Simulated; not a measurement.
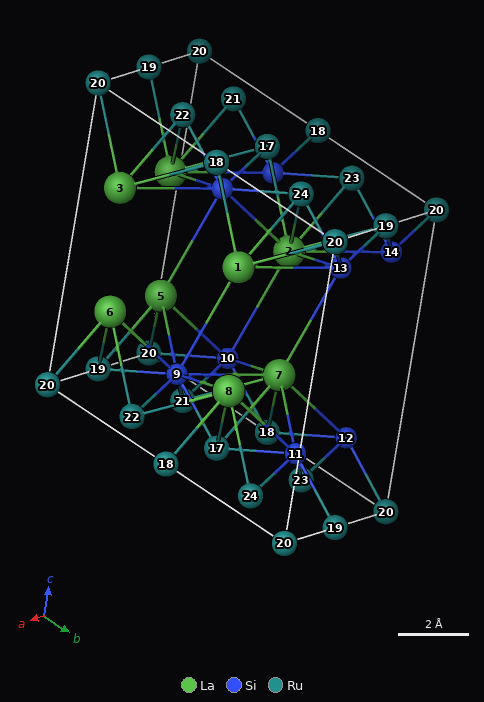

*The structure as given in the input (ball-and-stick view of the cell of the calculation, seen slightly off an axis; atoms are numbered from 1 in the order of the input). An atom can appear more than once, as a periodic image.*

Single-point calculation, with input and output: LaRuSi

System: LaRuSi (P4/nmm, 24 atoms in the cell).
Method: DFT, PBE, plane waves, PAW, no spin polarisation.

The structure derives from an entry of the Crystallography Open Database. Figures and captions count atoms from 1; the log counts them from 0 in places.

## The program's output
```
Engine: dft, aarch64-unknown-linux-gnu
Pseudopotentials: kind: paw
Pseudopotential: La, paw, valence charge 11, recommended cutoff 420 eV (normal), La.paw
Pseudopotential: Si, paw, valence charge 4, recommended cutoff 420 eV (normal), Si.paw
Pseudopotential: Ru, paw, valence charge 16, recommended cutoff 420 eV (normal), Ru.paw
Functional definition: PBE
  parameter kappa = 0.804
  parameter beta = 0.06672455060314922
  exchange = pbe_x(kappa = kappa, mu = beta*pi^2/3)
  correlation = pbe_c(beta = beta)
Crystal: 24 atoms, lattice volume = 519.365 Å³
Basis set: ecut = 420 eV, 10155 PW (Γ), exchange–correlation on 120×120×128 points (8 copies of the dense FFT grid, shifted against one another)
Bands: 149, of which v1, the nominal top of the filled ones, is band 124 counted from 1 (123 counted from 0)
Symmetry: 64 space group operations
Space group: P4/nmm (ITA 129), of the structure as read, at distance tolerance 8.0e-5 Å
k-points: 6 of 27
Non-local potential: La, projectors of the file, l = 0: 3, l = 1: 2, l = 2: 2, l = 3: 3
Non-local potential: Si, projectors of the file, l = 0: 2, l = 1: 2, l = 2: 2
Non-local potential: Ru, projectors of the file, l = 0: 3, l = 1: 2, l = 2: 2, l = 3: 1
PAW form: soft (Blöchl's): semilocal exchange-correlation on the pseudo side does not see the compensation charge
PAW one-centre angular grid: La, 590 points (default); XC on 64 Gauss nodes
PAW one-centre angular grid: Si, 110 points (default); XC on 64 Gauss nodes
PAW one-centre angular grid: Ru, 590 points (default); XC on 64 Gauss nodes
Initial density: superposition of atomic densities (neutral atoms: chi_scale 0, normalization atom), corrected by the library's trained network
Initial wavefunctions: pseudopotential atomic-orbital guess
Functional: x = pbe(κ = 0.804, μ = 0.2195149727645171), c = pbe(β = 0.06672455060314922)
SCF iter   1: F=—  HF=-102135.526198 eV  |F-HF|=—  |Δ(HF+E_count)|=         —  Δρ=2.65e-3  dr2=4.55e-2  ethr=1.77e-3  ⟨swp⟩=5.3  Hψ=4342  notcnv=0
preconditioner: auto → Kerker (q_TF=auto, 2.412 Å⁻¹)  [metal: Δε(μ)=0.012 eV  Ē_g=8.074 eV  σ=0.050 eV  W_gap=0.14  n_scr=128 (ndim 8)  ℏωp=21.1 eV  f_vac=0.000  D(μ)=34.81/eV (n_scr^D=386)]
SCF iter   2: F=—  HF=-102135.540997 eV  |F-HF|=—  |Δ(HF+E_count)|=   1.48e-2  Δρ=1.55e-3  dr2=1.72e-2  ethr=1.83e-5  ⟨swp⟩=8.5  Hψ=2887  notcnv=0  defer=1
iter 3 solved again at ethr=2.56e-7 eV; its pass at ethr=6.95e-6 eV (dr2=6.34e-4 eV) is discarded
SCF iter   3: F=—  HF=-102135.541100 eV  |F-HF|=—  |Δ(HF+E_count)|=   1.04e-4  Δρ=3.86e-4  dr2=8.76e-4  ethr=2.56e-7  ⟨swp⟩=6.0  Hψ=4475  notcnv=0  defer=1
eigensolver tolerance schedule calibrated: the retry pair's looser diagonalisation under-reported the residual by θ = 0.28 (0.19/decade); ethr = c·dr2/N_el runs at the constant in force after the calibration composes with the one it found (an armed cap, an earlier calibration), c = 2.7e-2
SCF iter   4: F=—  HF=-102135.540999 eV  |F-HF|=—  |Δ(HF+E_count)|=   1.01e-4  Δρ=1.61e-4  dr2=1.45e-4  ethr=9.54e-8  ⟨swp⟩=4.7  Hψ=2103  notcnv=0  defer=1
SCF iter   5: F=—  HF=-102135.540999 eV  |F-HF|=—  |Δ(HF+E_count)|=   4.78e-8  Δρ=3.81e-5  dr2=8.85e-6  ethr=1.58e-8  ⟨swp⟩=5.3  Hψ=2643  notcnv=0  defer=1
SCF iter   6: F=—  HF=-102135.540891 eV  |F-HF|=—  |Δ(HF+E_count)|=   1.08e-4  Δρ=1.52e-5  dr2=1.24e-6  ethr=9.64e-10  ⟨swp⟩=4.8  Hψ=2305  notcnv=0  defer=1
SCF iter   7: F=-102135.540891 eV  HF=-102135.540891 eV  |F-HF|=2.84e-8  |Δ(HF+E_count)|=   9.71e-8  Δρ=3.15e-6  dr2=9.41e-8  ethr=1.35e-10  ⟨swp⟩=5.2  Hψ=2525  notcnv=0  defer=1
SCF 1 converged in 7 iterations: F = -102135.540891 eV  dr2 = 9.41e-8
  Residual-converged pass: ⟨swp⟩=3.7  Hψ=2295  notcnv=0  max |occ|·‖R‖ = 6.7e-6 eV (tolerance 6.7e-6 eV)  dr2=9.78e-8  dr2_onsite=2.86e-9  max |Δocc| = 2.5e-10
  greatest PAW one-centre occupation: 0.998 electrons in one spin orbital (limit 2), on the Ru atom at site 23 (counted from 0), in its partial waves of l = 0
SCF converged after 7 iterations
Free energy (F): -102135.540891 eV
Harris-Foulkes:  -102135.540891 eV  (|F-HF|=2.84e-8)
Internal energy: -102135.498079 eV  (E = F + TS)
E sigma→0 (E₀):  -102135.519485 eV
Entropy (-TS):   -0.042812 eV (-1.784 meV/atom)
Fermi energy:    13.208267 eV
--- Per-component energies (eV) ---
  E_band       = -1562.644750
  E_kinetic    = 6013.419996
  E_local      = -25516.674638  (includes V_loc(G=0)·N_el)
  E_nonlocal   = 3718.720568
  E_hartree    = 10009.236909
  E_xc         = -3095.170313
  E_vxc        = -3487.654238  (∫ρ·V_xc dr)
  E_paw        = -75124.048981  (= ΣΔE_a)
  E_vpaw       = -2308.908841  (= ΣTr[D̂ρ^β])
  E_aug_tail   = -0.001293  (compensation charges beyond the density's cutoff)
  E_ewald      = -18140.980328
  E_smearing   = -0.042812  (= −TS)
  E_closure    = -0.000000  (closes the sum)
  Σ components = -102135.540891   (vs F -102135.540891, Δ=0.00e0)
--- Forces (eV/Å), atoms counted from 1 ---
  atom   1  La    -0.00000000    -0.00000000     0.03645078
  atom   2  La    -0.00000000     0.00000000     0.03645078
  atom   3  La    -0.00000000     0.00000000     0.03645078
  atom   4  La     0.00000000     0.00000000     0.03645078
  atom   5  La    -0.00000000     0.00000000    -0.03645078
  atom   6  La    -0.00000000     0.00000000    -0.03645078
  atom   7  La    -0.00000000     0.00000000    -0.03645078
  atom   8  La    -0.00000000     0.00000000    -0.03645078
  atom   9  Si     0.00000000     0.00000000     0.01438731
  atom  10  Si     0.00000000     0.00000000     0.01438731
  atom  11  Si     0.00000000    -0.00000000     0.01438731
  atom  12  Si     0.00000000     0.00000000     0.01438731
  atom  13  Si     0.00000000     0.00000000    -0.01438731
  atom  14  Si    -0.00000000    -0.00000000    -0.01438731
  atom  15  Si     0.00000000     0.00000000    -0.01438731
  atom  16  Si     0.00000000     0.00000000    -0.01438731
  atom  17  Ru     0.00000000    -0.00000000     0.00000000
  atom  18  Ru     0.00000000    -0.00000000    -0.00000000
  atom  19  Ru    -0.00000000    -0.00000000     0.00000000
  atom  20  Ru     0.00000000     0.00000000    -0.00000000
  atom  21  Ru    -0.00000000    -0.00000000     0.00000000
  atom  22  Ru     0.00000000    -0.00000000    -0.00000000
  atom  23  Ru    -0.00000000    -0.00000000     0.00000000
  atom  24  Ru     0.00000000     0.00000000     0.00000000
  max |Σ_I F_I| component: 1.28e-17 eV/Å
--- Stress (GPa, compression-positive) ---
        0.011768       0.000000      -0.000000
        0.000000       0.011768      -0.000000
        0.000000      -0.000000       0.245211
  P = ⅓ Tr σ = 0.0896 GPa (0.896 kbar)
--- Band table (eV; the first three rows and the last of 6) ---
  k-point 0: bands = ["-58.9477", "-58.9333", "-58.9333", "-58.9333", "-58.9333", "-58.9332", "-58.9332", "-58.9189", "-29.1465", "-29.1465", "-29.1212", "-29.1212", "-29.0400", "-29.0400", "-29.0400", "-29.0400", "-29.0357", "-29.0357", "-29.0357", "-29.0357", "-28.9493", "-28.9493", "-28.9318", "-28.9318", "-28.8980", "-28.8757", "-28.8757", "-28.8757", "-28.8757", "-28.8749", "-28.8749", "-28.8548", "-19.2103", "-19.1601", "-19.1601", "-19.1601", "-19.1601", "-19.1450", "-19.1450", "-19.1412", "-3.3076", "-3.3076", "-3.3076", "-3.3076", "-3.2764", "-3.2764", "-3.2128", "-2.9700", "-2.9700", "-2.9578", "-2.9578", "-2.9459", "-2.9459", "-2.8646", "-2.8646", "-2.8646", "-2.8646", "-2.8416", "-2.8416", "-2.8416", "-2.8416", "-2.8307", "-2.7949", "-2.7949", "4.1569", "5.2119", "5.4998", "5.4998", "5.5216", "5.5216", "5.5216", "5.5216", "8.3665", "8.3665", "8.6976", "9.4341", "9.4341", "9.4341", "9.4341", "9.4447", "9.4447", "9.5212", "9.6281", "9.6967", "9.6967", "9.6967", "9.6967", "10.0005", "10.0005", "10.0005", "10.0005", "10.6653", "10.6653", "10.7657", "11.0147", "11.0147", "11.0147", "11.0147", "11.0374", "11.0374", "11.2002", "11.2002", "11.2044", "11.2044", "11.4041", "11.4041", "11.4041", "11.4041", "11.9078", "11.9078", "12.1074", "12.1074", "12.1074", "12.1074", "12.3204", "12.3204", "12.7922", "12.7922", "12.9323", "12.9441", "12.9441", "13.0122", "13.5860", "13.6410", "13.6410", "13.6410", "13.6410", "13.6924", "13.6924", "13.8661", "13.9337", "13.9337", "13.9337", "13.9337", "14.0787", "14.3193", "14.3809", "14.3809", "14.3809", "14.3809", "14.8816", "14.8816", "14.9561", "14.9561", "15.1030", "15.1687", "15.1687", "15.3657", "15.3734"]
  k-point 1: bands = ["-58.9477", "-58.9333", "-58.9333", "-58.9333", "-58.9333", "-58.9332", "-58.9332", "-58.9189", "-29.1465", "-29.1465", "-29.1212", "-29.1212", "-29.0400", "-29.0400", "-29.0400", "-29.0400", "-29.0357", "-29.0357", "-29.0357", "-29.0357", "-28.9493", "-28.9493", "-28.9317", "-28.9317", "-28.8980", "-28.8757", "-28.8757", "-28.8757", "-28.8757", "-28.8749", "-28.8749", "-28.8548", "-19.2055", "-19.1601", "-19.1601", "-19.1601", "-19.1601", "-19.1461", "-19.1450", "-19.1450", "-3.2827", "-3.2827", "-3.2827", "-3.2827", "-3.2489", "-3.2489", "-3.1567", "-3.0001", "-3.0001", "-2.9673", "-2.9673", "-2.9464", "-2.9464", "-2.9039", "-2.8916", "-2.8916", "-2.8916", "-2.8916", "-2.8415", "-2.8415", "-2.8415", "-2.8415", "-2.7848", "-2.7848", "4.3444", "5.2263", "5.4761", "5.4761", "5.4761", "5.4761", "5.5225", "5.5225", "8.3924", "8.3924", "8.5953", "9.0395", "9.4482", "9.4482", "9.5228", "9.5784", "9.5784", "9.5784", "9.5784", "9.6800", "9.6800", "9.6800", "9.6800", "10.2309", "10.2309", "10.2309", "10.2309", "10.6762", "10.6762", "10.9407", "10.9407", "10.9433", "10.9933", "10.9933", "10.9933", "10.9933", "11.1758", "11.1758", "11.1846", "11.1846", "11.2820", "11.2820", "11.2820", "11.2820", "11.8486", "11.8486", "12.0857", "12.0857", "12.0857", "12.0857", "12.3197", "12.3197", "12.6577", "12.6894", "12.6894", "12.9054", "12.9054", "12.9183", "12.9183", "12.9183", "12.9183", "12.9413", "12.9513", "14.0789", "14.0789", "14.2495", "14.2495", "14.2495", "14.2495", "14.2617", "14.3193", "14.7933", "14.7933", "14.8433", "14.8433", "14.9527", "14.9527", "14.9527", "14.9527", "14.9780", "15.2721", "15.2721", "15.3234", "15.3234", "15.3234"]
  k-point 2: bands = ["-58.9458", "-58.9405", "-58.9332", "-58.9332", "-58.9332", "-58.9332", "-58.9261", "-58.9208", "-29.1318", "-29.1318", "-29.1108", "-29.1098", "-29.0919", "-29.0919", "-29.0818", "-29.0785", "-28.9959", "-28.9926", "-28.9844", "-28.9844", "-28.9621", "-28.9610", "-28.9458", "-28.9458", "-28.8949", "-28.8867", "-28.8755", "-28.8755", "-28.8751", "-28.8751", "-28.8651", "-28.8575", "-19.2005", "-19.1789", "-19.1563", "-19.1563", "-19.1491", "-19.1488", "-19.1488", "-19.1432", "-3.2717", "-3.2717", "-3.2568", "-3.2462", "-3.2462", "-3.2116", "-3.1806", "-3.0717", "-3.0068", "-3.0068", "-2.9413", "-2.9334", "-2.9334", "-2.9172", "-2.8983", "-2.8983", "-2.8963", "-2.8758", "-2.8572", "-2.8572", "-2.8328", "-2.8173", "-2.8042", "-2.7939", "4.4383", "5.0238", "5.3471", "5.5054", "5.5054", "5.5239", "5.5239", "5.5946", "8.5541", "8.5541", "8.9245", "8.9272", "8.9272", "9.3244", "9.3831", "9.4008", "9.4196", "9.5190", "9.6911", "9.8101", "9.8268", "9.8753", "9.9926", "9.9926", "10.2092", "10.3420", "10.3451", "10.3451", "10.4710", "10.6120", "10.6120", "10.8696", "10.8702", "10.8702", "10.9728", "10.9728", "11.1845", "11.1845", "11.4306", "11.5805", "11.6208", "11.6208", "11.7239", "11.7787", "11.8316", "11.8316", "12.0833", "12.0833", "12.1006", "12.1006", "12.1728", "12.3050", "12.4633", "12.4644", "12.5179", "12.9147", "13.0278", "13.0278", "13.2060", "13.2060", "13.2195", "13.2212", "13.8174", "13.8174", "13.8636", "13.9303", "14.0169", "14.0169", "14.1201", "14.2531", "14.3614", "14.4713", "14.4876", "14.7734", "14.8048", "14.8048", "14.8522", "14.8964", "14.9773", "14.9773", "15.0588", "15.1441", "15.2029", "15.3131", "15.3523"]
  k-point 5: bands = ["-58.9441", "-58.9395", "-58.9395", "-58.9368", "-58.9296", "-58.9270", "-58.9270", "-58.9225", "-29.1402", "-29.1275", "-29.1211", "-29.1211", "-29.0977", "-29.0743", "-29.0472", "-29.0472", "-29.0285", "-29.0285", "-28.9991", "-28.9796", "-28.9536", "-28.9536", "-28.9449", "-28.9362", "-28.8922", "-28.8850", "-28.8850", "-28.8807", "-28.8699", "-28.8663", "-28.8663", "-28.8598", "-19.1939", "-19.1724", "-19.1724", "-19.1613", "-19.1480", "-19.1480", "-19.1439", "-19.1420", "-3.2296", "-3.2296", "-3.2125", "-3.1991", "-3.1987", "-3.1987", "-3.1692", "-3.0605", "-3.0411", "-3.0399", "-3.0016", "-3.0016", "-2.9761", "-2.9269", "-2.9154", "-2.9082", "-2.9082", "-2.8676", "-2.8676", "-2.8393", "-2.8357", "-2.8156", "-2.8156", "-2.7910", "4.5868", "5.1550", "5.1550", "5.2701", "5.4357", "5.6018", "5.6249", "5.6249", "8.5514", "8.7459", "8.7459", "8.9732", "8.9835", "9.2430", "9.3926", "9.3926", "9.7211", "9.7211", "9.7946", "9.8656", "9.8656", "9.8770", "9.9561", "9.9993", "10.1401", "10.1401", "10.2343", "10.3788", "10.4670", "10.4670", "10.5487", "10.5790", "10.5790", "10.7133", "10.8522", "11.2450", "11.3339", "11.3339", "11.3766", "11.5698", "11.7078", "11.7078", "11.7353", "11.7675", "11.9819", "11.9819", "12.0614", "12.1063", "12.1099", "12.1099", "12.1625", "12.2889", "12.2889", "12.3474", "12.6531", "12.7274", "12.9809", "13.2623", "13.2623", "13.4228", "13.5298", "13.5915", "13.6837", "13.7292", "13.7427", "13.7427", "13.8564", "14.1252", "14.1252", "14.1710", "14.1879", "14.1879", "14.6167", "14.6167", "14.6874", "14.8695", "14.8698", "14.8698", "15.1607", "15.1941", "15.2273", "15.2567", "15.2567", "15.2772", "15.2937"]
```

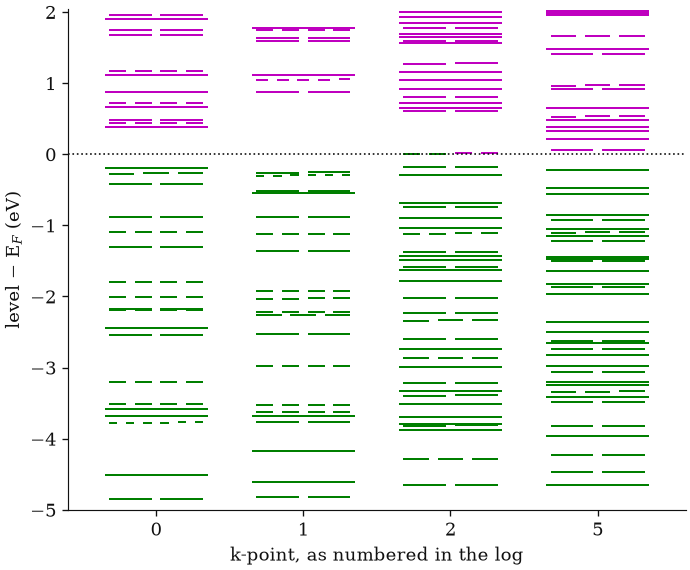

*Kohn–Sham levels near the Fermi level (dotted) at the few k-points that the log prints; levels within 0.02 eV of each other stand side by side.*

The system is metallic on the full mesh.

This output came from the following input.

## Input
```yaml
crystal:
  lattice:
    - [0.0, 8.5071056942, 0.0]
    - [-8.5071056942, 0.0, 0.0]
    - [4.2535528471, -4.2535528471, 7.1764337495]
  atoms:
    - { symbol: La, position: [0.8421022291, 0.5921022291, 0.6842044583] }
    - { symbol: La, position: [0.3421022291, 0.5921022291, 0.6842044583] }
    - { symbol: La, position: [0.8421022291, 0.0921022291, 0.6842044583] }
    - { symbol: La, position: [0.3421022291, 0.0921022291, 0.6842044583] }
    - { symbol: La, position: [0.4078977709, 0.1578977709, 0.3157955417] }
    - { symbol: La, position: [0.9078977709, 0.1578977709, 0.3157955417] }
    - { symbol: La, position: [0.4078977709, 0.6578977709, 0.3157955417] }
    - { symbol: La, position: [0.9078977709, 0.6578977709, 0.3157955417] }
    - { symbol: Si, position: [0.5829592214, 0.3329592214, 0.1659184428] }
    - { symbol: Si, position: [0.0829592214, 0.3329592214, 0.1659184428] }
    - { symbol: Si, position: [0.5829592214, 0.8329592214, 0.1659184428] }
    - { symbol: Si, position: [0.0829592214, 0.8329592214, 0.1659184428] }
    - { symbol: Si, position: [0.6670407786, 0.9170407786, 0.8340815572] }
    - { symbol: Si, position: [0.1670407786, 0.9170407786, 0.8340815572] }
    - { symbol: Si, position: [0.6670407786, 0.4170407786, 0.8340815572] }
    - { symbol: Si, position: [0.1670407786, 0.4170407786, 0.8340815572] }
    - { symbol: Ru, position: [0.5, 0.5, 0.0] }
    - { symbol: Ru, position: [0.0, 0.5, 0.0] }
    - { symbol: Ru, position: [0.5, 0.0, 0.0] }
    - { symbol: Ru, position: [0.0, 0.0, 0.0] }
    - { symbol: Ru, position: [0.25, 0.25, 0.0] }
    - { symbol: Ru, position: [0.75, 0.25, 0.0] }
    - { symbol: Ru, position: [0.25, 0.75, 0.0] }
    - { symbol: Ru, position: [0.75, 0.75, 0.0] }
basis:
  ecutwfc: 420
  xc_grid: 2
kpoints:
  mp_grid: { grid: [3, 3, 3], shift: [0.0, 0.0, 0.0] }
hamiltonian:
  xc: pbe
scf:
  occupations: { method: gaussian, width: 0.05 }
  eigensolver: { kind: davidson }
output:
  forces: true
  eigenvalues: true
  stress: true
```

Command:
```bash
dft run input.yaml --threads 8 --pin off --max-ram 14336MiB --backend cpu --events-out ev --progress --plain --runs-dir out
```

## Summary

| quantity | value |
| --- | --- |
| outcome | converged |
| space group (tolerance 0.01 Å) | P4/nmm (129) |
| electrons treated | 248 |
| free energy | −102135.5409 eV |
| Fermi energy | 13.208 eV |
| gap on the k-point mesh | none (metallic) |
| pressure | 0.09 GPa |
| largest force (length of the vector) | 0.036 eV/Å |
| hardware | 8 threads of Arm Neoverse V1, 24 GiB of memory available, shared host |
| wall time | 9.3 s (CPU time 69 s) |
| peak memory | 2.6 GiB |

## Notes

Settings chosen away from the usual ones: scf.eigensolver.kind set to davidson.
